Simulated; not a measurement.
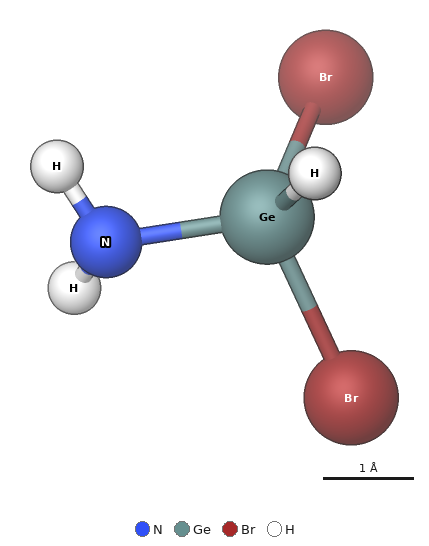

The input geometry (ball-and-stick view, seen on its broad side). Sticks mark near contacts.

## GeNH3Br2: single-point calculation

System: GeNH3Br2, SMILES [NH2][GeH]([Br])[Br].
Method: RKS wB97M-V/def2-TZVP.

Some settings of this run were made unusual or wrong on purpose. The geometry comes from this level: PBE0-D4/def2-TZVP.

**The input**
```yaml
crystal:
  periodic: [false, false, false]
  atoms:
    - {symbol: N, position_ang: [-0.310231, 1.154816, 0.275177]}
    - {symbol: Ge, position_ang: [0.434205, -0.434049, -0.184296]}
    - {symbol: Br, position_ang: [0.935986, -1.490142, 1.785569]}
    - {symbol: Br, position_ang: [-0.988039, -1.812937, -1.384211]}
    - {symbol: H, position_ang: [-1.013622, 1.079281, 0.997870]}
    - {symbol: H, position_ang: [-0.688058, 1.677118, -0.504737]}
    - {symbol: H, position_ang: [1.690957, -0.242088, -1.031072]}
basis:
  gaussian: {orbitals: def2-TZVP, final_grid: {core_spheres: 1, valence_spheres: 1, degree: 1}}
hamiltonian: {xc: {name: wB97M-V}}
output: {forces: true}
```

Run on 4 threads of Arm Neoverse V1, 23 GiB of memory available, shared host.

Launch command:
```bash
dft run in.yaml --threads 4 --pin off --events-out ev --progress --plain --max-ram 10444MiB
```

**The program's output**
```
Functional definition: wB97M-V
  name "wB97M-V"
  cite "Mardirossian & Head-Gordon, J. Chem. Phys. 144, 214110 (2016) doi:10.1063/1.4952647"
  cite "Becke, J. Chem. Phys. 107, 8554 (1997) doi:10.1063/1.475007"
  cite "Vydrov & Van Voorhis, J. Chem. Phys. 133, 244103 (2010) doi:10.1063/1.3521275"
  # Of w^i u^j: cxij and so on, Table III.
  parameter omega = 0.3/bohr
  parameter cx = 0.15
  parameter cx01 = 1.007
  parameter cx10 = 0.259
  parameter css00 = 0.443
  parameter css04 = -1.437
  parameter css10 = -4.535
  parameter css20 = -3.390
  parameter css43 = 4.278
  parameter cos00 = 1.000
  parameter cos10 = 1.358
  parameter cos20 = 2.924
  parameter cos21 = -8.812
  parameter cos60 = -1.390
  parameter cos61 = 9.142
  parameter b = 6.0
  parameter c = 0.01
  gx(w, u) = 1 - cx + cx01*u + cx10*w
  gss(w, u) = css00 + css04*u^4 + css10*w + css20*w^2 + css43*w^4*u^3
  gos(w, u) = cos00 + cos10*w + (cos20 + cos21*u)*w^2 + (cos60 + cos61*u)*w^6
  exchange = spin_sum(e_x_unif_sr(omega)*gx(b97_w, b97_u_x)) + cx*exact_x_sr(omega) + exact_x_lr(omega)
  correlation = spin_sum(e_c_pw_mod_same_spin*gss(b97_w, b97_u_same))
      + integral(e_c_pw_mod_opposite_spin*gos(b97_w_opposite, b97_u_opposite)) + vv10(b, c)
1489 factors; their error is unknown
255 factors; integrals over basis functions are off by at most 3.9e-5 eV
mean field evaluation 1: about -198136.3874 eV, gradient 5.2e1 eV
mean field evaluation 2: about -198135.6695 eV, gradient 5.6e1 eV
mean field evaluation 4: about -198141.1632 eV, gradient 1.3e0 eV
mean field evaluation 8: about -198201.7516 eV, gradient 2.4e2 eV
mean field evaluation 16: about -198252.2195 eV, gradient 3.2e1 eV
mean field evaluation 32: about -198259.0667 eV, gradient 5.8e0 eV
mean field -198259.64814166 eV, -7285.9076839898 hartree, gradient 2.5e-5 eV, S^2 0.000000; 0 other end points of the search recorded, 0 dependent functions left out
the calculation of the forces begins
reference -198259.64820624 eV, -7285.9076863633 hartree; 56, 56 occupied and 137, 137 virtual orbitals, 1489 factors
Total energy: -198259.64820624 eV, -7285.9076863633 hartree
Atom 0 at    -0.310231     1.154816     0.275177 Å, force     3.136711     6.122533    -8.956013 eV/Å
Atom 1 at     0.434205    -0.434049    -0.184296 Å, force   -25.011810   -14.511375    18.349926 eV/Å
Atom 2 at     0.935986    -1.490142     1.785569 Å, force     4.138179     6.054760   -20.211432 eV/Å
Atom 3 at    -0.988039    -1.812937    -1.384211 Å, force    18.707119    12.683551     5.052496 eV/Å
Atom 4 at    -1.013622     1.079281     0.997870 Å, force     4.402017    -0.478357    -4.322454 eV/Å
Atom 5 at    -0.688058     1.677118    -0.504737 Å, force     1.854320    -6.422613     4.371683 eV/Å
Atom 6 at     1.690957    -0.242088    -1.031072 Å, force    -7.226536    -3.448499     5.715795 eV/Å
Dipole moment:    -0.018291     0.573648    -0.091943 e Å
```

**Outcome**

```csv
quantity,value
outcome,converged
total energy,−198259.6482 eV
SCF solution under orbital rotations,stable
largest force (length of the vector),34.247 eV/Å
dipole moment,2.79 D
wall time,45 s (CPU time 2.9 min)
peak memory,1 GiB
```

A setting was made wrong on purpose: grid. The program still converged, but the numbers can't be taken as results for the intended system.
